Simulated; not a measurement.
**SrBr2 (Pnma): Br_i (6-fold void), q = +1**

Wanted: the geometry of Br_i (6-fold void) at charge +1 in SrBr2 (Pnma), and the states that it brings. We take a cell of 72 host atoms with 1 Br put in.

Calculated with an electronic-structure code; plane-wave PAW DFT, PBEsol; relaxation and single points of a defect supercell at fixed charge in a uniform background.

### 1. The starting structure

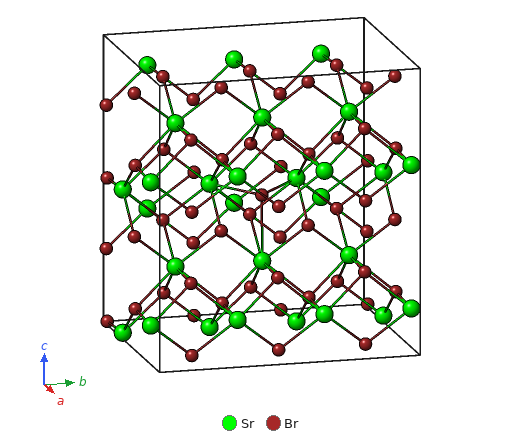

Start, viewed slightly off an axis; strontium green, bromine red. Some periodic images of atoms are drawn too.

The cell holds 73 atoms: 24 Sr and 49 Br. Its edges and angles: a = 11.228 Å, b = 14.057 Å, c = 15.403 Å, α = 90.0°, β = 90.0°, γ = 90.0°. It derives from SrBr2 (space group Pnma). Nearest the centre at fractional (0.824, 0.750, 0.296): Br73 at 0.00 Å, Br54 at 2.90 Å, Br58 at 2.92 Å, Br34 at 2.92 Å, Sr52 at 2.94 Å, Sr28 at 2.94 Å, Br57 at 3.15 Å, Br35 at 3.32 Å. The cell carries charge +1.

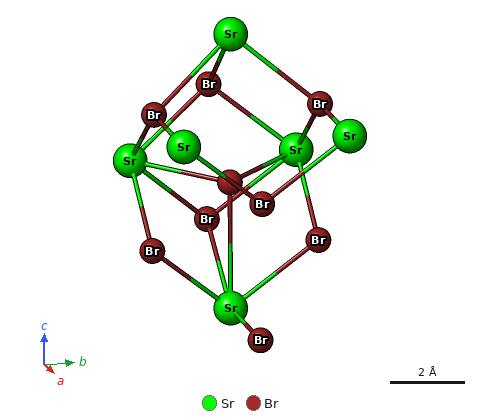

The atoms within 5 Å of the centre.

Known beforehand: the electronic dielectric constant, (3.26, 3.26, 3.29), and the static one, (6.43, 6.55, 6.35), from a response run on this crystal (DFPT, PBEsol) at that run's own cell.

The cell's shortest repeat is 11.2 Å.

The total moment is held at 2 μB.

### 2. Relaxing the atoms, PBEsol

Each atom starts 0.05 Å or so off its site in a random direction: a symmetric start keeps its symmetry, and would miss off-centre moves and Jahn–Teller distortions. Forces are taken at one point at (¼, ¼, ¼). The cell holds 1 electron fewer than the neutral one, with a uniform background that keeps it neutral on the whole. The moment is locked at 2 μB to get this spin state; other moments, where tried, are runs of their own.

qp1_M2.relax/input.yaml reads:

```yaml
crystal:
  lattice:
    - [11.2283681, 0.0, 0.0]
    - [0.0, 14.05668842, 0.0]
    - [0.0, 0.0, 15.40337918]
  atoms:
    - { symbol: Sr, position: [0.83182333, 0.08333333, 0.06814248] }
    - { symbol: Sr, position: [0.16817667, 0.25, 0.43185752] }
    - { symbol: Sr, position: [0.33182333, 0.08333333, 0.18185752] }
    - { symbol: Sr, position: [0.66817667, 0.25, 0.31814248] }
    - { symbol: Br, position: [0.39045606, 0.25, 0.3088114] }
    - { symbol: Br, position: [0.60954394, 0.08333333, 0.1911886] }
    - { symbol: Br, position: [0.12491414, 0.08333333, 0.3099641] }
    - { symbol: Br, position: [0.10954394, 0.08333333, 0.0588114] }
    - { symbol: Br, position: [0.62491414, 0.08333333, 0.4400359] }
    - { symbol: Br, position: [0.87508586, 0.25, 0.1900359] }
    - { symbol: Br, position: [0.89045606, 0.25, 0.4411886] }
    - { symbol: Br, position: [0.37508586, 0.25, 0.0599641] }
    - { symbol: Sr, position: [0.83182333, 0.08333333, 0.56814248] }
    - { symbol: Sr, position: [0.16817667, 0.25, 0.93185752] }
    - { symbol: Sr, position: [0.33182333, 0.08333333, 0.68185752] }
    - { symbol: Sr, position: [0.66817667, 0.25, 0.81814248] }
    - { symbol: Br, position: [0.39045606, 0.25, 0.8088114] }
    - { symbol: Br, position: [0.60954394, 0.08333333, 0.6911886] }
    - { symbol: Br, position: [0.12491414, 0.08333333, 0.8099641] }
    - { symbol: Br, position: [0.10954394, 0.08333333, 0.5588114] }
    - { symbol: Br, position: [0.62491414, 0.08333333, 0.9400359] }
    - { symbol: Br, position: [0.87508586, 0.25, 0.6900359] }
    - { symbol: Br, position: [0.89045606, 0.25, 0.9411886] }
    - { symbol: Br, position: [0.37508586, 0.25, 0.5599641] }
    - { symbol: Sr, position: [0.83182333, 0.41666667, 0.06814248] }
    - { symbol: Sr, position: [0.16817667, 0.58333333, 0.43185752] }
    - { symbol: Sr, position: [0.33182333, 0.41666667, 0.18185752] }
    - { symbol: Sr, position: [0.66817667, 0.58333333, 0.31814248] }
    - { symbol: Br, position: [0.39045606, 0.58333333, 0.3088114] }
    - { symbol: Br, position: [0.60954394, 0.41666667, 0.1911886] }
    - { symbol: Br, position: [0.12491414, 0.41666667, 0.3099641] }
    - { symbol: Br, position: [0.10954394, 0.41666667, 0.0588114] }
    - { symbol: Br, position: [0.62491414, 0.41666667, 0.4400359] }
    - { symbol: Br, position: [0.87508586, 0.58333333, 0.1900359] }
    - { symbol: Br, position: [0.89045606, 0.58333333, 0.4411886] }
    - { symbol: Br, position: [0.37508586, 0.58333333, 0.0599641] }
    - { symbol: Sr, position: [0.83182333, 0.41666667, 0.56814248] }
    - { symbol: Sr, position: [0.16817667, 0.58333333, 0.93185752] }
    - { symbol: Sr, position: [0.33182333, 0.41666667, 0.68185752] }
    - { symbol: Sr, position: [0.66817667, 0.58333333, 0.81814248] }
    - { symbol: Br, position: [0.39045606, 0.58333333, 0.8088114] }
    - { symbol: Br, position: [0.60954394, 0.41666667, 0.6911886] }
    - { symbol: Br, position: [0.12491414, 0.41666667, 0.8099641] }
    - { symbol: Br, position: [0.10954394, 0.41666667, 0.5588114] }
    - { symbol: Br, position: [0.62491414, 0.41666667, 0.9400359] }
    - { symbol: Br, position: [0.87508586, 0.58333333, 0.6900359] }
    - { symbol: Br, position: [0.89045606, 0.58333333, 0.9411886] }
    - { symbol: Br, position: [0.37508586, 0.58333333, 0.5599641] }
    - { symbol: Sr, position: [0.83182333, 0.75, 0.06814248] }
    - { symbol: Sr, position: [0.16817667, 0.91666667, 0.43185752] }
    - { symbol: Sr, position: [0.33182333, 0.75, 0.18185752] }
    - { symbol: Sr, position: [0.66817667, 0.91666667, 0.31814248] }
    - { symbol: Br, position: [0.39045606, 0.91666667, 0.3088114] }
    - { symbol: Br, position: [0.60954394, 0.75, 0.1911886] }
    - { symbol: Br, position: [0.12491414, 0.75, 0.3099641] }
    - { symbol: Br, position: [0.10954394, 0.75, 0.0588114] }
    - { symbol: Br, position: [0.62491414, 0.75, 0.4400359] }
    - { symbol: Br, position: [0.87508586, 0.91666667, 0.1900359] }
    - { symbol: Br, position: [0.89045606, 0.91666667, 0.4411886] }
    - { symbol: Br, position: [0.37508586, 0.91666667, 0.0599641] }
    - { symbol: Sr, position: [0.83182333, 0.75, 0.56814248] }
    - { symbol: Sr, position: [0.16817667, 0.91666667, 0.93185752] }
    - { symbol: Sr, position: [0.33182333, 0.75, 0.68185752] }
    - { symbol: Sr, position: [0.66817667, 0.91666667, 0.81814248] }
    - { symbol: Br, position: [0.39045606, 0.91666667, 0.8088114] }
    - { symbol: Br, position: [0.60954394, 0.75, 0.6911886] }
    - { symbol: Br, position: [0.12491414, 0.75, 0.8099641] }
    - { symbol: Br, position: [0.10954394, 0.75, 0.5588114] }
    - { symbol: Br, position: [0.62491414, 0.75, 0.9400359] }
    - { symbol: Br, position: [0.87508586, 0.91666667, 0.6900359] }
    - { symbol: Br, position: [0.89045606, 0.91666667, 0.9411886] }
    - { symbol: Br, position: [0.37508586, 0.91666667, 0.5599641] }
    - { symbol: Br, position: [0.824038, 0.75, 0.29641] }
  host:
    repeats: [1, 3, 2]
    atoms:
      - { symbol: Sr, position: [0.83182333, 0.25, 0.13628497] }
      - { symbol: Sr, position: [0.16817667, 0.75, 0.86371503] }
      # ... 10 more atoms of the perfect host
total_charge: 1
basis:
  ecutwfc: 420
  xc_grid: 2
hamiltonian:
  xc: pbesol
  pseudopotentials: { kind: paw, paw: { folder: soft_1 }, xc_functional: pbe }
kpoints:
  mp_grid: { grid: [1, 1, 1], shift: [0.25, 0.25, 0.25] }
magnetization:
  spin_polarized: true
  initial_magnetization: 2
  spin_locking: { lock_magnetization: hard }
scf:
  occupations: { method: fixed }
  max_iter: 80
output:
  forces: true
  charged_corrections:
    epsilon: [3.26, 3.26, 3.29]
    static_epsilon: [6.43, 6.55, 6.35]
    defect_position: [0.824038, 0.75, 0.29641]
relax:
  f_tol: 0.02
  max_steps: 80
  random_displacement: { amplitude: 0.05, seed: 945 }
checkpoint:
  write: "../qp1_M2.relax.run"
  compress: false
  write_wavefunctions: true
  write_every: 100000
```

Started as:

```
> dft run input.yaml --threads 8 --pin off --max-ram 15073MiB --backend cpu --events-out ev --progress --plain --runs-dir out
```

Numbers of over 12 decimals in the logs are rounded to 6 here.

The program printed:

```text
[... repeated set-up lines and file paths are left out, and long positions are rounded to six places ...]
Engine: dft, aarch64-unknown-linux-gnu
Pseudopotentials: kind: paw
Pseudopotential: Sr, paw, valence charge 10, recommended cutoff 420 eV (normal), soft_1/Sr.paw
Pseudopotential: Br, paw, valence charge 7, recommended cutoff 420 eV (normal), soft_1/Br.paw
Functional definition: PBEsol
  exchange = pbesol_x
  correlation = pbesol_c
Crystal: 73 atoms, lattice volume = 2431.172 Å³
Basis set: ecut = 420 eV, 47533 PW (Γ), exchange–correlation on 160×192×216 points (8 copies of the dense FFT grid, shifted against one another)
Bands: 365, of which v1, the nominal top of the filled ones, is band 291 counted from 1 (290 counted from 0)
Symmetry: 1 space group operations
k-points: 1
Non-local potential: Sr, projectors of the file, l = 0: 3, l = 1: 2, l = 2: 2
Non-local potential: Br, projectors of the file, l = 0: 2, l = 1: 2, l = 2: 2
PAW form: soft (Blöchl's): semilocal exchange-correlation on the pseudo side does not see the compensation charge
PAW frozen core: Sr, regenerated for the run's functional, and the local potential with it (the file was generated under x = pbe(κ = 0.804, μ = 0.219515), c = pbe(β = 0.066725))
PAW frozen core: Br, regenerated for the run's functional, and the local potential with it (the file was generated under x = pbe(κ = 0.804, μ = 0.219515), c = pbe(β = 0.066725))
PAW one-centre angular grid: Sr, 110 points (default); XC on 64 Gauss nodes
PAW one-centre angular grid: Br, 110 points (default); XC on 64 Gauss nodes
Initial density: superposition of atomic densities (chi_scale 0.1, normalization cell, long waves kept (reshape's long-wave potential 0.22 eV rms))
Starting moments: Σ|m| = 2 μB on 73 of 73 sites
Initial wavefunctions: pseudopotential atomic-orbital guess
Functional: x = pbesol(κ = 0.804, μ = 0.123457), c = pbesol(β = 0.046)
SCF iter   1: F=—  HF=-218094.535186 eV  |F-HF|=—  |Δ(HF+E_count)|=         —  Δρ=2.12e-2 (↑1.93e-2 ↓2.12e-2)  dr2=1.08e2  dr2_m=2.94e-1  M=2.000 μB ∫|m|=2.066 μB  β_m=0.30  ethr=3.10e-3  ⟨swp⟩=11.0  Hψ=3784  notcnv=0  defer=136
preconditioner: auto → Resta (q_TF=auto, 2.150 Å⁻¹)  ε∞=5.1  [insulator: Δε(μ)=0.594 eV  Ē_g=6.322 eV  n_scr=408 (ndim 8)  ℏωp=12.9 eV  f_vac=0.012  ε∞_Penn≈5.1]
spin=Collinear: Resta preconditioning applied to the charge; magnetization (m = ρ↑ − ρ↓) channel mixes plain (no charge-response kernel on spin).
SCF iter   2: F=—  HF=-218073.551811 eV  |F-HF|=—  |Δ(HF+E_count)|=    2.10e1  Δρ=1.35e-2 (↑1.23e-2 ↓1.35e-2)  dr2=4.66e1  dr2_m=1.43e-1  M=2.000 μB ∫|m|=2.178 μB  β_m=0.56  ethr=3.10e-3  ⟨swp⟩=4.0  Hψ=1256  notcnv=0  defer=140
SCF iter   3: F=—  HF=-218057.039628 eV  |F-HF|=—  |Δ(HF+E_count)|=    1.65e1  Δρ=3.38e-3 (↑3.26e-3 ↓3.38e-3)  dr2=2.56e0  dr2_m=6.92e-3  M=2.000 μB ∫|m|=2.112 μB  β_m=0.78  ethr=3.10e-3  ⟨swp⟩=6.5  Hψ=1308  notcnv=0  defer=144
SCF iter   4: F=—  HF=-218056.781342 eV  |F-HF|=—  |Δ(HF+E_count)|=   2.58e-1  Δρ=4.55e-3 (↑1.26e-3 ↓4.55e-3)  dr2=2.69e0  dr2_m=1.00e-1  M=2.000 μB ∫|m|=2.147 μB  β_m=0.79  ethr=4.41e-4  ⟨swp⟩=4.5  Hψ=1343  notcnv=0  defer=143
SCF iter   5: F=—  HF=-218056.854534 eV  |F-HF|=—  |Δ(HF+E_count)|=   7.32e-2  Δρ=2.80e-3 (↑7.94e-4 ↓2.80e-3)  dr2=7.25e-1  dr2_m=3.80e-2  M=2.000 μB ∫|m|=2.143 μB  β_m=0.65  ethr=4.41e-4  ⟨swp⟩=4.5  Hψ=999  notcnv=0  defer=144
SCF iter   6: F=—  HF=-218056.789790 eV  |F-HF|=—  |Δ(HF+E_count)|=   6.47e-2  Δρ=1.72e-3 (↑3.86e-4 ↓1.72e-3)  dr2=2.89e-1  dr2_m=1.63e-2  M=2.000 μB ∫|m|=2.131 μB  β_m=0.83  ethr=1.25e-4  ⟨swp⟩=3.0  Hψ=938  notcnv=0  defer=144
SCF iter   7: F=—  HF=-218056.775822 eV  |F-HF|=—  |Δ(HF+E_count)|=   1.40e-2  Δρ=8.55e-4 (↑1.57e-4 ↓8.55e-4)  dr2=8.65e-2  dr2_m=4.12e-3  M=2.000 μB ∫|m|=2.110 μB  β_m=0.91  ethr=4.96e-5  ⟨swp⟩=4.0  Hψ=800  notcnv=0  defer=144
SCF iter   8: F=—  HF=-218056.772823 eV  |F-HF|=—  |Δ(HF+E_count)|=   3.00e-3  Δρ=4.61e-4 (↑6.80e-5 ↓4.61e-4)  dr2=1.40e-2  dr2_m=1.14e-3  M=2.000 μB ∫|m|=2.103 μB  β_m=0.85  ethr=1.49e-5  ⟨swp⟩=4.5  Hψ=1179  notcnv=0  defer=146
SCF iter   9: F=—  HF=-218056.773200 eV  |F-HF|=—  |Δ(HF+E_count)|=   3.77e-4  Δρ=5.37e-4 (↑4.44e-5 ↓5.37e-4)  dr2=1.42e-2  dr2_m=1.52e-3  M=2.000 μB ∫|m|=2.099 μB  β_m=0.65  ethr=2.40e-6  ⟨swp⟩=3.5  Hψ=1157  notcnv=0  defer=144
SCF iter  10: F=—  HF=-218056.772296 eV  |F-HF|=—  |Δ(HF+E_count)|=   9.04e-4  Δρ=5.71e-5 (↑3.02e-5 ↓5.71e-5)  dr2=4.72e-4  dr2_m=1.33e-5  M=2.000 μB ∫|m|=2.100 μB  β_m=0.81  ethr=2.40e-6  ⟨swp⟩=2.0  Hψ=867  notcnv=0  defer=144
SCF iter  11: F=—  HF=-218056.772828 eV  |F-HF|=—  |Δ(HF+E_count)|=   5.32e-4  Δρ=6.67e-5 (↑1.27e-5 ↓6.67e-5)  dr2=1.63e-4  dr2_m=2.49e-5  M=2.000 μB ∫|m|=2.100 μB  β_m=0.80  ethr=8.11e-8  ⟨swp⟩=3.0  Hψ=1171  notcnv=0  defer=144
SCF iter  12: F=—  HF=-218056.772824 eV  |F-HF|=—  |Δ(HF+E_count)|=   4.46e-6  Δρ=1.74e-5 (↑5.13e-6 ↓1.74e-5)  dr2=1.63e-5  dr2_m=1.36e-6  M=2.000 μB ∫|m|=2.100 μB  β_m=0.82  ethr=2.80e-8  ⟨swp⟩=2.0  Hψ=1035  notcnv=0  defer=144
SCF iter  13: F=—  HF=-218056.772827 eV  |F-HF|=—  |Δ(HF+E_count)|=   3.28e-6  Δρ=1.38e-5 (↑1.98e-6 ↓1.38e-5)  dr2=7.59e-6  dr2_m=1.07e-6  M=2.000 μB ∫|m|=2.100 μB  β_m=0.81  ethr=1.72e-9  ⟨swp⟩=4.0  Hψ=1998  notcnv=0
[...]
relax step   7: F+E_penalty+E_count = -218057.64722382 eV  Δ(F+E_penalty+E_count) = -3.998e-2 eV  max|allowed force component| = 1.974e-1 eV/Å  Δτ_max = 0.2000 Å  (8 SCF iters, dr2 threshold 3.27e-6 eV, accepted)
relax step   8: F+E_penalty+E_count = -218057.66993680 eV  Δ(F+E_penalty+E_count) = -2.271e-2 eV  max|allowed force component| = 8.926e-2 eV/Å  Δτ_max = 0.0735 Å  (6 SCF iters, dr2 threshold 1.91e-5 eV, accepted)
relax step   9: F+E_penalty+E_count = -218057.66181750 eV  Δ(F+E_penalty+E_count) = +8.119e-3 eV  max|allowed force component| = 1.322e-1 eV/Å  Δτ_max = 0.2000 Å  (8 SCF iters, dr2 threshold 1.63e-6 eV, rejected (line search))
relax step  10: F+E_penalty+E_count = -218057.68420115 eV  Δ(F+E_penalty+E_count) = -1.426e-2 eV  max|allowed force component| = 2.494e-2 eV/Å  Δτ_max = 0.0971 Å  (9 SCF iters, accepted)
relax step  11: F+E_penalty+E_count = -218057.68532461 eV  Δ(F+E_penalty+E_count) = -1.123e-3 eV  max|allowed force component| = 2.939e-2 eV/Å  Δτ_max = 0.0506 Å  (8 SCF iters, accepted)
relax step  12: F+E_penalty+E_count = -218057.68528275 eV  Δ(F+E_penalty+E_count) = +4.186e-5 eV  max|allowed force component| = 2.291e-2 eV/Å  Δτ_max = 0.0316 Å  (8 SCF iters, rejected (line search))
[...]
relax step  13: F+E_penalty+E_count = -218057.68618772 eV  Δ(F+E_penalty+E_count) = -8.631e-4 eV  max|allowed force component| = 5.957e-3 eV/Å  Δτ_max = 0.0158 Å  (7 SCF iters, accepted)
NSCF: frozen V_eff on 1 k-points
the band table was solved once a step of the walk had ended and its energy, with any forces and stress, was formed, with the checks that follow a solve (3938 applications of the Hamiltonian). They found nothing against the state; [...]
SCF converged after 7 iterations
Stability checked in part: among states of this total moment the steps that led to this state did not find it unstable. No probe was made; neither looks for a lower state of another moment (fixed_total_moment; see scf.lower_state_search)
Magnetization: 2.0000 μB (292.0000 up, 290.0000 down)
Absolute magnetization: 2.0807 μB (∫|ρ↑−ρ↓|, with the PAW one-centre terms)
Spin contamination: 0.0021 ħ² per cell (⟨S²⟩ above its minimum at these occupations)
Per-site moments (μB) at R_I (Å): [(0.00535633, 1.248003), (2.4969458235292655e-5, 1.254993), (0.000135331, 1.248020), [... 70 left out ...]
Free energy (F): -218057.686188 eV
Harris-Foulkes:  -218057.686188 eV  (|F-HF|=1.06e-8)
Internal energy: -218057.686188 eV  (E = F + TS)
E sigma→0 (E₀):  -218057.686188 eV
Fermi energy:    2.993973 (↑ 2.993973, ↓ 2.944919) eV
--- Per-component energies (eV) ---
  E_band       = -3687.459709
  E_kinetic    = 12057.745191
  E_local      = -28630.588656  (includes V_loc(G=0)·N_el)
  E_nonlocal   = 8165.155003
  E_hartree    = 7558.776873
  E_xc         = -13739.651865
  E_vxc        = -9095.966927  (∫ρ·V_xc dr)
  E_paw        = -174541.628711  (= ΣΔE_a)
  E_vpaw       = -1301.357550  (= ΣTr[D̂ρ^β])
  E_aug_tail   = -0.000402  (compensation charges beyond the density's cutoff)
  E_ewald      = -28935.239245
  E_core_change = 7.745625  (= ΣΔE_core)
  E_smearing   = -0.000000  (= −TS)
  E_closure    = -0.000000  (closes the sum)
  E_deformation_potential = 10.900556  (in the stress; not in F)
  Σ components = -218057.686188   (vs F -218057.686188, Δ=0.00e0)
--- Forces (eV/Å), atoms counted from 1 ---
  atom   1  Sr    -0.00016221     0.00042571    -0.00046033
  atom   2  Sr     0.00200684    -0.00154634    -0.00111903
  [... 25 atoms left out ...]
  atom  28  Sr     0.00580426    -0.00501334     0.00392423
  [... 5 atoms left out ...]
  atom  34  Br    -0.00035341     0.00200074    -0.00332981
  atom  35  Br    -0.00423806    -0.00490424    -0.00125708
  [... 16 atoms left out ...]
  atom  52  Sr     0.00261463     0.00471941     0.00032534
  [... 1 atom left out ...]
  atom  54  Br     0.00414213     0.00013240     0.00075882
  atom  55  Br    -0.00260186    -0.00060750     0.00041714
  [... 1 atom left out ...]
  atom  57  Br     0.00595848    -0.00114288     0.00117929
  atom  58  Br     0.00031248     0.00568131    -0.00460360
  atom  59  Br    -0.00038683     0.00198299     0.00173193
  [... 13 atoms left out ...]
  atom  73  Br    -0.00176832     0.00201318    -0.00023429
  max |Σ_I F_I| component: 8.32e-5 eV/Å
--- Charged-cell corrections in eV (Makov–Payne, q = +1.000 e, ε = [6.430, 6.550, 6.350]) ---
  F (periodic)     = -218057.686188  (uncorrected; the corrections below are reported, never added to it)
  E_corr1          = +0.229233  (monopole, q²α_M/2ε̄L, of the cell on which ε is isotropic)
  F Makov-Payne    = -218057.456954  (F + E_corr1; no measured alignment; for a localised charge, not one spread in a band: unchecked)
  no potential alignment in this run, which stands beside a crystal: run the host's input off dft write-host-input, and read the two finished runs by dft place-levels (neither reads a slab, a wire or a sheet, whose cell leaves a vacuum)
--- Band table (eV) ---
  k-point 0 ↑: bands = ["-30.3966", "-30.3886", "-30.3049", "-30.2916", [... 357 left out ...] "9.6584", "9.6715", "9.6788", "9.6956"]
  k-point 0 ↓: bands = ["-30.3957", "-30.3889", "-30.3045", "-30.2919", [... 357 left out ...] "9.6632", "9.6781", "9.6834", "9.7027"]
--- Relaxed structure (13 steps of the walk, 11 accepted, 0 SCFs on fresh bases) ---
  F+E_penalty+E_count = -218057.68618772 eV   max|allowed force component| = 5.957e-3 eV/Å
  atoms:
    - { symbol: Sr, position: [0.830284, 0.082774, 0.069174] }
    - { symbol: Sr, position: [0.167242, 0.251668, 0.431755] }
    [... 25 atoms left out ...]
    - { symbol: Sr, position: [0.668923, 0.579699, 0.307311] }
    [... 5 atoms left out ...]
    - { symbol: Br, position: [0.877286, 0.570522, 0.180689] }
    - { symbol: Br, position: [0.899719, 0.579839, 0.443023] }
    [... 16 atoms left out ...]
    - { symbol: Sr, position: [0.663124, 0.921289, 0.323556] }
    [... 1 atom left out ...]
    - { symbol: Br, position: [0.609593, 0.753240, 0.188898] }
    - { symbol: Br, position: [0.132367, 0.750055, 0.309105] }
    [... 1 atom left out ...]
    - { symbol: Br, position: [0.630446, 0.744965, 0.441994] }
    - { symbol: Br, position: [0.878531, 0.909270, 0.195998] }
    - { symbol: Br, position: [0.888637, 0.935349, 0.451714] }
    [... 13 atoms left out ...]
    - { symbol: Br, position: [0.864211, 0.744938, 0.330933] }
```

The job ended after 22 min (8 threads of Arm Neoverse N1, shared host; peak memory 8.2 GiB).

(Continued in part 2 of 2.)

[Logs are printed without paths, hosts, clocks, repeated set-up lines and the standing remarks that a program may print on its own settings, such as how far it seeks lower states.]

[Hosts, paths, dates, database ids (printed as entryN), source tags and the programs' standing remarks are cut or masked in the printed files.]

[A defect's name tells the site on which it was built; relaxed atoms can leave that site.]

[For some hosts the program warned that the k-mesh of the response run may be too coarse for force constants and the static dielectric constant; such warnings are not shown here.]
